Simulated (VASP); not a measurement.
# Electron bands of Ta

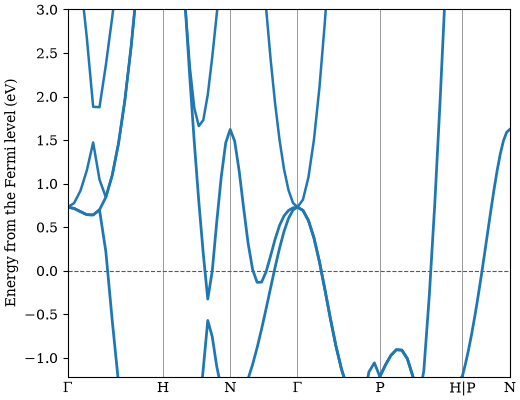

Ta (space group Im3̄m, No. 229); a = 3.303 Å. The plot shows bands taken from a PBEsol calculation by VASP (14 × 14 × 14 k-points). Zero is the Fermi level.

There is no gap: two bands pass through the Fermi level on the path. The lowest of them runs from −3.80 eV at H to 0.73 eV at Γ. Another, higher up, runs from −1.52 eV between P and Γ (about 27 % of the way from P) to 6.85 eV at H. No spin–orbit coupling is included, which for Ta changes the bands noticeably.

Run time: 11 s on 2 MPI ranks of AMD EPYC 7R43 (Zen 3), shared host (VASP, SCF and bands, PBEsol, Ta, 1 atom, k-mesh 14×14×14, cutoff 400 eV).
